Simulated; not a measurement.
# Formation energy of I_F in LiF

I on an F site (I_F) in LiF (Fm3̄m), in a supercell of 54 atoms. The total energies were computed with HSE06. Formation energies are given with chemical potentials of the pure elements. For F that is the F-rich limit. Other conditions shift all charge states alike, by an amount that depends on the compounds of I too. The solid line is the lowest formation energy, dotted lines continue each charge state, and the slope is the charge.

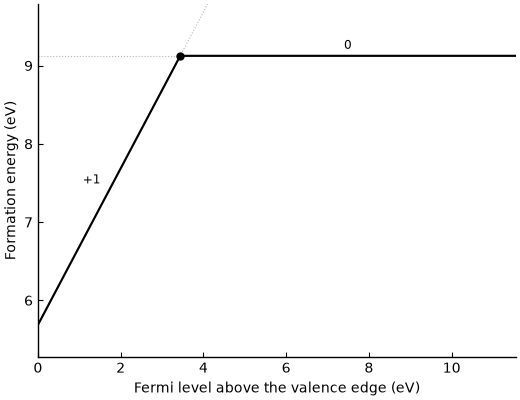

As the Fermi level rises through the gap, the lowest state goes +1 → 0. The transition level is ε(+1/0) = 3.44 eV above the valence edge.

Charge states from +1 to −1 were run. In charge state −1 carriers would sit in a band of the host, so it is left out. The corrections for finite cell size reach 1.17 eV. The gap is 11.55 eV in HSE06; for gaps this wide it too falls short as a rule. I is taken from the pure element. If one of its compounds is more stable under these conditions, the defect costs more, by the same amount in every charge state.

Measured cost of this study's runs, whether or not they are used above, all on 8 threads of Arm Neoverse V1, shared host:

| run | level | formula | atoms | charge | k-mesh | cutoff | runs | wall time |
| --- | --- | --- | --- | --- | --- | --- | --- | --- |
| relaxation of atoms, from a saved state | HSE06, spin-polarised | Li27IF26 | 54 | -1 | 1×1×1 | 420 eV | 1 | 99 s |
| relaxation of atoms, from a saved state | HSE06 | Li27IF26 | 54 | 0 | 1×1×1 | 420 eV | 1 | 68 s |
| relaxation of atoms, from a saved state | HSE06, spin-polarised | Li27IF26 | 54 | +1 | 1×1×1 | 420 eV | 1 | 2 min |
| SCF and fields at the nuclei, from a saved state | HSE06, spin-polarised | Li27IF26 | 54 | -1 | 1×1×1 | 420 eV | 1 | 45 s |
| SCF, from a saved state | HSE06 | Li27IF26 | 54 | 0 | 1×1×1 | 420 eV | 2 | 16 to 40 s each |
| SCF and fields at the nuclei, from a saved state | HSE06, spin-polarised | Li27IF26 | 54 | +1 | 1×1×1 | 420 eV | 1 | 34 s |
| SCF and bands | HSE06 | LiF | 2 | 0 | 3×3×3 | 420 eV | 2 | 6.7 s to 1.7 min each |
| SCF, from a saved state | HSE06, spin-polarised | Li27IF26 | 54 | -1 | 1×1×1 | 420 eV | 1 | 1.8 min |
| SCF, from a saved state | HSE06, spin-polarised | Li27IF26 | 54 | +1 | 1×1×1 | 420 eV | 1 | 1.9 min |
| place-levels (post-processing) | HSE06 | Li27IF26 | 54 | 0 | – | – | 1 | 0.19 s |

Each time is that of one step. Some steps read the files of earlier runs, which need not all be listed here.
